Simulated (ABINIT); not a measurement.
# Neighbours in PtS₂, shell by shell

PtS₂, trigonal, space group P3̄m1 (No. 164), a = 3.564 Å and c = 4.532 Å. Cell and atoms were relaxed with LDA in ABINIT.

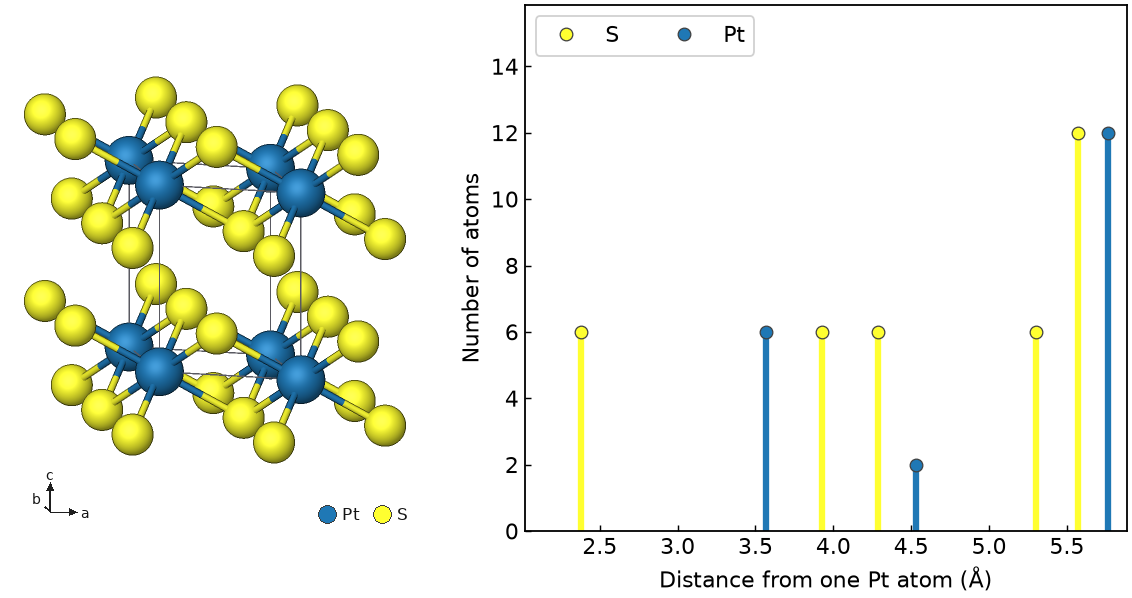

Counting outward from one Pt, the atoms come in shells: 6 S at 2.38 Å, 6 Pt at 3.56 Å, 6 S at 3.92 Å and 6 S at 4.28 Å. These are the distances at which a pair distribution function of the crystal peaks. The nearest other Pt atoms lie 3.56 Å away, 1.50 times as far as the first shell.

```
distance (Å)  element  atoms
       2.377        S      6
       3.564       Pt      6
       3.924        S      6
       4.285        S      6
       4.532       Pt      2
       5.301        S      6
       5.573        S     12
       5.765       Pt     12
```

The run (ABINIT, relax cell and atoms, LDA, PtS2, 3 atoms, k-mesh 9×9×6, cutoff 544.2 eV) took 3.1 min on 8 MPI ranks of Arm Neoverse V2, shared host.
